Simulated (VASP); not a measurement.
# Structure of CO₂

CO₂, tetragonal, space group I4̄2d (No. 122); a = 3.930 Å and c = 5.942 Å. This is the relaxed structure, by PBEsol in VASP.

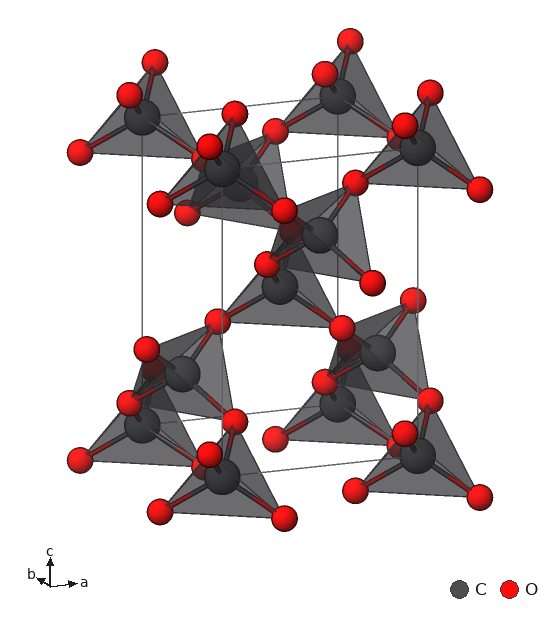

The C atoms sit inside the shaded polyhedra. Thin lines mark the conventional cell. Atoms beyond the cell are drawn where they complete the neighbours of those inside.

Around each C lie four O, at the corners of a tetrahedron, 1.40 Å away. The CO₄ tetrahedra share corners with one another. Each O is bound to two C. Taken together, the bonds run through the whole crystal in three dimensions.

The conventional cell holds 4 formula units in 91.8 Å³, which makes a density of 3.19 g/cm³.

Measured cost: 49 s on 4 MPI ranks of AMD EPYC 9R14 (Zen 4), shared host (VASP, cell relaxation, PBEsol, CO2, 6 atoms, k-mesh 8×8×8, cutoff 520 eV).
